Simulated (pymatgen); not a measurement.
# V₅As₃ in two crystal structures

V₅As₃ is shown here in two structures: tetragonal I4/mcm with a = 9.438 Å and c = 4.885 Å, and orthorhombic Pnma with a = 9.429 Å, b = 7.522 Å and c = 6.464 Å; both cells were computed by DFT. Both X-ray powder patterns were calculated from the crystal structure from 0° to 40° for Co Kα₁ radiation (1.7890 Å) (kinematic theory, neutral, spherical atoms, B factors of 0.2 to 0.3 Å²). Lines under 1 % of the strongest are left out.

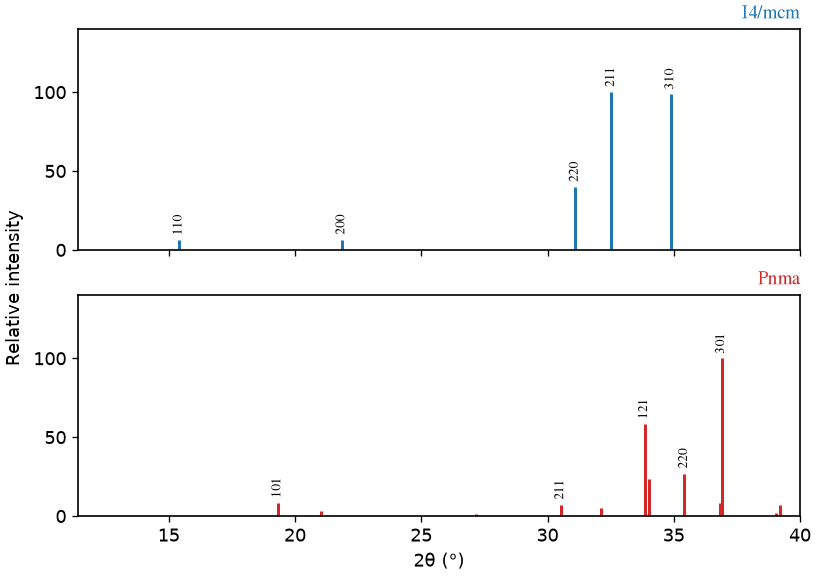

A line at 36.90° (100 %) points to Pnma: I4/mcm has none within 0.6° of it. The I4/mcm form takes 13.6 Å³ an atom, the Pnma form 14.3 Å³. The simulation doesn't tell which of the two is stable.

Wall times of the underlying runs (pymatgen, X-ray powder pattern, V5As3): 2 runs, 1.2 to 1.3 s each, on 1 thread of Arm Neoverse V2, shared host.
